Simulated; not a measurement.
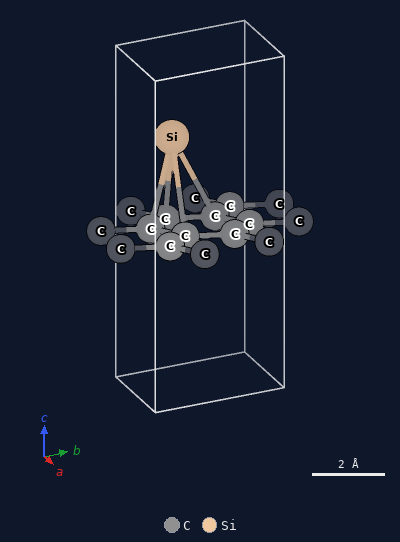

Fig. 1: The structure (ball-and-stick view of the cell of the calculation, with the vacuum cut short, seen slightly off an axis; neighbours outside the cell are drawn fainter).

Run report: SiC8, single-point calculation (part 1 of 2)

The run: single-point calculation of SiC8 (slab, 9 atoms in the cell). Method and program: DFT PBE+D3(BJ), scalar-relativistic, plane waves, PAW, spin-polarised.

The structure derives from an entry of the Crystallography Open Database. Figures and captions count atoms from 1; the log counts them from 0 in places.

Output:
```
Warning: the atoms were moved onto the symmetric positions of the space group found under crystal.symmetry.tolerance 1.0e-5 (fractional; no operation is sought that the atoms, as they stand in a round, miss by more than twice it, and no atom is moved by as much as it), and the run uses the moved positions. Before a round's move an operation carried an atom to 3.31e-5 Å from where it should land, the largest such distance. Atom 0 (counting from 0) moved farthest, by 1.65e-5 Å; the longest move in fractions of the cell, of whichever atom, is 0.09 of the tolerance, in 1 round. To run the atoms as typed, lower crystal.symmetry.tolerance until the operations that they miss are no longer found, or set crystal.symmetry.detect: false (a key that needs symmetry detection or time reversal refuses this as the deck is read). The positions used, in the order of the run's atom list: position: [0.3333333333, 0.1666666667, 0.2312143864]; position: [0.3333333333, 0.6666666667, 0.2312143864]; position: [0.8333333333, 0.1666666667, 0.2312143864]; position: [0.8333333333, 0.6666666667, 0.2312143864]; position: [0.1666666667, 0.3333333333, 0.2312143864]; position: [0.1666666667, 0.8333333333, 0.2312143864]; position: [0.6666666667, 0.3333333333, 0.2312143864]; position: [0.6666666667, 0.8333333333, 0.2312143864]; position: [0.3333333333, 0.3333333333, 0.3757237362]; The lattice was moved too: crystal.lattice keeps the space group found at crystal.symmetry.tolerance 1.0e-5 only nearly: the operation that it misses by the most changes a squared length by the fraction 2.84e-11. The run uses the lattice that is a stretch of the typed one, with no rotation, onto the one that keeps every operation to a double's rounding (on a very oblique basis the stretch itself rounds by more); the deck's lattice vector that moved farthest moved by 3.50e-11 Å. To run the lattice as typed, set crystal.symmetry.detect: false, as for the atoms. crystal.lattice made exact, in Å and degrees: [[4.93133542163035, 1.175225838642079e-10, 0.0], [-2.4656677109, 4.2706617496649555, 0.0], [0.0, 0.0, 17.3000330561]]. Pasted over the deck's crystal.lattice, beside positions in fractional coordinates, it runs the same cell (given as lengths and angles, that cell in the form's own orientation, a rigid turn of the misfit's size from the one run here, for which a checkpoint.post_process_only pass over this run's state can be refused: where this run relaxes nothing, give such a pass this deck's own crystal.lattice, as typed; behind a relaxation, as crystal.lattice, the state's own cell, identity.cell in its checkpoint.json), and a matrix so pasted ends this notice, except on a very skew basis of the lattice, where the rounding of the pasted numbers themselves can read as a misfit: the cell is then moved again, and that move is told again. The lattice as run is in this notice's lattice.as_run_ang field (Run.prep()["deck_notices"] in Python, the deck_notice line of an events file, deck_notices of dft run --dry-run=json, or deck_notices in record.json in the deck's checkpoint.write directory).
Engine: dft, aarch64-unknown-linux-gnu
Pseudopotentials: kind: paw
Pseudopotential: C, paw, valence charge 4, recommended cutoff 420 eV (normal), C.paw
Pseudopotential: Si, paw, valence charge 4, recommended cutoff 420 eV (normal), Si.paw
Functional definition: PBE
  parameter kappa = 0.804
  parameter beta = 0.06672455060314922
  exchange = pbe_x(kappa = kappa, mu = beta*pi^2/3)
  correlation = pbe_c(beta = beta)
Crystal: 9 atoms, lattice volume = 364.340 Å³
Basis set: ecut = 420 eV, 7107 PW (Γ), exchange–correlation on 72×72×240 points (8 copies of the dense FFT grid, shifted against one another)
Bands: 28, of which v1, the nominal top of the filled ones, is band 18 counted from 1 (17 counted from 0)
Symmetry: 2 space group operations
k-points: 13 of 36 (time reversal used)
Non-local potential: C, projectors of the file, l = 0: 2, l = 1: 2, l = 2: 1
Non-local potential: Si, projectors of the file, l = 0: 2, l = 1: 2, l = 2: 2
PAW form: soft (Blöchl's): semilocal exchange-correlation on the pseudo side does not see the compensation charge
PAW one-centre angular grid: C, 110 points (default); XC on 64 Gauss nodes
PAW one-centre angular grid: Si, 110 points (default); XC on 64 Gauss nodes
Initial density: superposition of atomic densities (neutral atoms: chi_scale 0, normalization atom)
Starting moments: Σ|m| = 2 μB on 1 of 9 sites
Initial wavefunctions: pseudopotential atomic-orbital guess
Functional: x = pbe(κ = 0.804, μ = 0.2195149727645171), c = pbe(β = 0.06672455060314922)
SCF iter   1: F=—  HF=-2647.344773 eV  |F-HF|=—  |Δ(HF+E_count)|=         —  Δρ=3.63e-2 (↑3.63e-2 ↓3.14e-2)  dr2=3.79e1  dr2_m=3.69e-1  M=0.055 μB ∫|m|=0.150 μB  β_m=0.30  ethr=3.10e-3  p=0.000 e·Å  D=3.52e-7 V/Å  ΔV_dip=-0.00 eV  dr2_dipole=4.59e0  V_vac-E_F(+/−)=6.20/6.20 eV  ⟨swp⟩=9.8  Hψ=4633  notcnv=0  defer=8
efield: sawtooth ramp at fractional position 0.7835 (placed from the atoms, in the widest stretch of the axis that holds none; the zero of the levels goes with the place), width 0.0400; the density the first Hamiltonian is built on has a dipole p = 0.000 e·Å; the dipole correction subtracts the counter field D = 3.52e-7 V/Å, which shifts the + side's vacuum level by -0.00 eV against the − side's; the planar-averaged density in the ramp window peaks in size at 1.7e-7 e/Å³
preconditioner: auto → LDOS  [metal: Δε(μ)=0.059 eV  Ē_g=12.945 eV  σ=0.100 eV  W_gap=0.30  n_scr=52 (ndim 8)  ℏωp=10.5 eV  f_vac=0.633  D(μ)=0.89/eV (n_scr^D=2)]
spin=Collinear: LDOS preconditioning applied to the charge; magnetization (m = ρ↑ − ρ↓) channel mixes plain (no charge-response kernel on spin).
SCF iter   2: F=—  HF=-2641.520595 eV  |F-HF|=—  |Δ(HF+E_count)|=    5.82e0  Δρ=1.88e-2 (↑1.88e-2 ↓1.80e-2)  dr2=4.38e0  dr2_m=2.88e-2  M=1.544 μB ∫|m|=1.571 μB  β_m=0.30  ethr=3.10e-3  p=0.297 e·Å  D=1.47e-1 V/Å  ΔV_dip=-2.55 eV  dr2_dipole=3.38e-2  V_vac-E_F(+/−)=3.60/6.14 eV  ⟨swp⟩=3.9  Hψ=1725  notcnv=0  defer=116  κ⁻¹=1.0e0(r=1)
SCF iter   3: F=—  HF=-2640.583425 eV  |F-HF|=—  |Δ(HF+E_count)|=   9.37e-1  Δρ=1.18e-2 (↑1.18e-2 ↓1.10e-2)  dr2=1.71e0  dr2_m=1.87e-2  M=1.710 μB ∫|m|=1.738 μB  β_m=0.30  ethr=3.10e-3  p=0.236 e·Å  D=1.17e-1 V/Å  ΔV_dip=-2.03 eV  dr2_dipole=1.47e-1  V_vac-E_F(+/−)=3.44/5.46 eV  ⟨swp⟩=3.8  Hψ=1618  notcnv=0  defer=94  κ⁻¹=1.3e-2(r=2)
SCF iter   4: F=—  HF=-2640.057271 eV  |F-HF|=—  |Δ(HF+E_count)|=   5.26e-1  Δρ=3.28e-3 (↑3.28e-3 ↓2.51e-3)  dr2=8.11e-2  dr2_m=8.63e-3  M=1.663 μB ∫|m|=1.686 μB  β_m=0.30  ethr=3.10e-3  p=0.008 e·Å  D=3.80e-3 V/Å  ΔV_dip=-0.07 eV  dr2_dipole=3.34e-3  V_vac-E_F(+/−)=3.69/3.75 eV  ⟨swp⟩=3.9  Hψ=1999  notcnv=0  defer=79  κ⁻¹=1.7e-4(r=3)
SCF iter   5: F=—  HF=-2640.097685 eV  |F-HF|=—  |Δ(HF+E_count)|=   4.04e-2  Δρ=2.05e-3 (↑2.05e-3 ↓1.60e-3)  dr2=3.09e-2  dr2_m=6.03e-3  M=1.740 μB ∫|m|=1.766 μB  β_m=1.00  ethr=2.25e-4  p=0.018 e·Å  D=9.17e-3 V/Å  ΔV_dip=-0.16 eV  dr2_dipole=6.82e-3  V_vac-E_F(+/−)=3.60/3.76 eV  ⟨swp⟩=2.6  Hψ=1141  notcnv=0  defer=77  κ⁻¹=1.6e-4(r=4)
SCF iter   6: F=—  HF=-2640.142245 eV  |F-HF|=—  |Δ(HF+E_count)|=   4.46e-2  Δρ=1.05e-3 (↑1.05e-3 ↓6.43e-4)  dr2=1.60e-2  dr2_m=1.42e-3  M=1.822 μB ∫|m|=1.847 μB  β_m=1.00  ethr=8.58e-5  p=-0.005 e·Å  D=-2.65e-3 V/Å  ΔV_dip=0.05 eV  dr2_dipole=3.39e-3  V_vac-E_F(+/−)=3.66/3.61 eV  ⟨swp⟩=2.5  Hψ=1179  notcnv=0  defer=79  κ⁻¹=1.5e-5(r=5)
SCF iter   7: F=—  HF=-2640.146681 eV  |F-HF|=—  |Δ(HF+E_count)|=   4.44e-3  Δρ=5.43e-4 (↑5.43e-4 ↓3.30e-4)  dr2=2.38e-3  dr2_m=3.03e-4  M=1.849 μB ∫|m|=1.871 μB  β_m=1.00  ethr=4.45e-5  p=-0.020 e·Å  D=-9.83e-3 V/Å  ΔV_dip=0.17 eV  dr2_dipole=1.51e-4  V_vac-E_F(+/−)=3.71/3.54 eV  ⟨swp⟩=2.2  Hψ=1018  notcnv=0  defer=78  κ⁻¹=5.4e-6(r=6)
SCF iter   8: F=—  HF=-2640.148074 eV  |F-HF|=—  |Δ(HF+E_count)|=   1.39e-3  Δρ=3.64e-4 (↑3.64e-4 ↓1.75e-4)  dr2=2.27e-3  dr2_m=1.09e-4  M=1.863 μB ∫|m|=1.884 μB  β_m=1.20  ethr=6.60e-6  p=-0.018 e·Å  D=-9.08e-3 V/Å  ΔV_dip=0.16 eV  dr2_dipole=3.06e-4  V_vac-E_F(+/−)=3.70/3.55 eV  ⟨swp⟩=2.3  Hψ=1161  notcnv=0  defer=77
Mixer restart at iter 8: flushing history
spin-set hold released at iteration 8 (site moments contracting): the magnetisation degrees of freedom join the quasi-Newton model from the next iteration; the mixer history was flushed
SCF iter   9: F=—  HF=-2640.148267 eV  |F-HF|=—  |Δ(HF+E_count)|=   1.93e-4  Δρ=2.83e-4 (↑2.83e-4 ↓1.74e-4)  dr2=2.73e-3  dr2_m=2.12e-5  M=1.873 μB ∫|m|=1.893 μB  β_m=0.65  ethr=6.31e-6  p=-0.019 e·Å  D=-9.20e-3 V/Å  ΔV_dip=0.16 eV  dr2_dipole=3.87e-4  V_vac-E_F(+/−)=3.71/3.55 eV  ⟨swp⟩=2.0  Hψ=796  notcnv=0  defer=77
density mixer auto → msr1: a metal under ldos (density of states about μ 0.72 of a free-electron gas's, 52 screened modes)
SCF iter  10: F=—  HF=-2640.148090 eV  |F-HF|=—  |Δ(HF+E_count)|=   1.78e-4  Δρ=1.46e-4 (↑1.46e-4 ↓1.25e-4)  dr2=8.87e-4  dr2_m=6.25e-6  M=1.870 μB ∫|m|=1.890 μB  β_m=0.82  ethr=6.31e-6  p=-0.019 e·Å  D=-9.44e-3 V/Å  ΔV_dip=0.16 eV  dr2_dipole=9.42e-5  V_vac-E_F(+/−)=3.70/3.54 eV  ⟨swp⟩=1.0  Hψ=651  notcnv=0  defer=77
SCF iter  11: F=—  HF=-2640.148107 eV  |F-HF|=—  |Δ(HF+E_count)|=   1.72e-5  Δρ=7.18e-5 (↑7.18e-5 ↓5.21e-5)  dr2=8.89e-5  dr2_m=6.01e-6  M=1.864 μB ∫|m|=1.884 μB  β_m=0.84  ethr=2.46e-6  p=-0.018 e·Å  D=-9.09e-3 V/Å  ΔV_dip=0.16 eV  dr2_dipole=9.04e-6  V_vac-E_F(+/−)=3.68/3.53 eV  ⟨swp⟩=2.0  Hψ=769  notcnv=0  defer=77
SCF iter  12: F=—  HF=-2640.148078 eV  |F-HF|=—  |Δ(HF+E_count)|=   2.90e-5  Δρ=3.01e-5 (↑3.01e-5 ↓2.25e-5)  dr2=1.19e-5  dr2_m=6.49e-7  M=1.864 μB ∫|m|=1.883 μB  β_m=0.79  ethr=2.47e-7  p=-0.018 e·Å  D=-9.03e-3 V/Å  ΔV_dip=0.16 eV  dr2_dipole=6.94e-8  V_vac-E_F(+/−)=3.68/3.52 eV  ⟨swp⟩=2.0  Hψ=1072  notcnv=0  defer=77
SCF iter  13: F=—  HF=-2640.148079 eV  |F-HF|=—  |Δ(HF+E_count)|=   1.63e-6  Δρ=8.93e-6 (↑8.93e-6 ↓7.09e-6)  dr2=1.30e-6  dr2_m=8.41e-8  M=1.864 μB ∫|m|=1.884 μB  β_m=0.84  ethr=3.30e-8  p=-0.018 e·Å  D=-8.94e-3 V/Å  ΔV_dip=0.15 eV  dr2_dipole=6.77e-8  V_vac-E_F(+/−)=3.68/3.52 eV  ⟨swp⟩=2.0  Hψ=1045  notcnv=0  defer=77
SCF iter  14: F=—  HF=-2640.148080 eV  |F-HF|=—  |Δ(HF+E_count)|=   7.19e-7  Δρ=3.76e-6 (↑3.76e-6 ↓2.49e-6)  dr2=1.39e-7  dr2_m=1.19e-8  M=1.864 μB ∫|m|=1.884 μB  β_m=0.84  ethr=3.62e-9  p=-0.018 e·Å  D=-8.91e-3 V/Å  ΔV_dip=0.15 eV  dr2_dipole=2.28e-9  V_vac-E_F(+/−)=3.68/3.52 eV  ⟨swp⟩=2.3  Hψ=1075  notcnv=0  defer=77
SCF iter  15: F=—  HF=-2640.148080 eV  |F-HF|=—  |Δ(HF+E_count)|=   2.07e-7  Δρ=1.16e-6 (↑1.16e-6 ↓1.05e-6)  dr2=2.83e-8  dr2_m=1.32e-9  M=1.864 μB ∫|m|=1.884 μB  β_m=0.83  ethr=2.78e-10  p=-0.018 e·Å  D=-8.90e-3 V/Å  ΔV_dip=0.15 eV  dr2_dipole=3.30e-9  V_vac-E_F(+/−)=3.68/3.52 eV  ⟨swp⟩=22.7  Hψ=5157  notcnv=0
SCF iter  16: F=-2640.148080 eV  HF=-2640.148080 eV  |F-HF|=2.65e-9  |Δ(HF+E_count)|=   4.81e-8  Δρ=2.48e-7 (↑2.48e-7 ↓1.87e-7)  dr2=6.84e-10  dr2_m=5.93e-11  M=1.864 μB ∫|m|=1.884 μB  ethr=7.85e-11  p=-0.018 e·Å  D=-8.90e-3 V/Å  ΔV_dip=0.15 eV  dr2_dipole=9.12e-12  V_vac-E_F(+/−)=3.68/3.52 eV  ⟨swp⟩=9.6  Hψ=2963  notcnv=0
SCF 1 converged in 16 iterations: F = -2640.148080 eV  dr2 = 6.84e-10
  greatest PAW one-centre occupation: 0.765 electrons in one spin orbital (limit 2), on the Si atom at site 8 (counted from 0), in its partial waves of l = 0
```

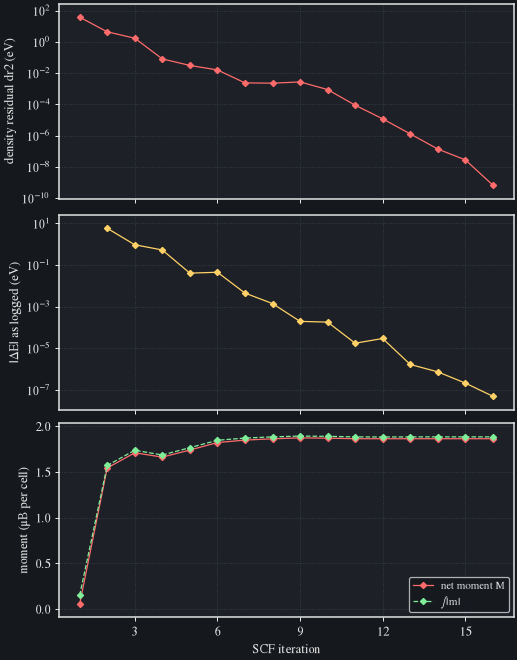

Fig. 2: Convergence of the self-consistent field: density residual dr2, size of the energy change and magnetic moment against the SCF iteration. The residual falls almost steadily, with no more than small rises. The net moment goes from 0.1 to 1.9 μB per cell.

Run time: the PBE+D3(BJ) single point behind this (9 atoms in its input) took 38 s (wall time) on one thread of Arm Neoverse V1, with a peak memory of 0.59 GiB. The host was shared, and the program was a development build.
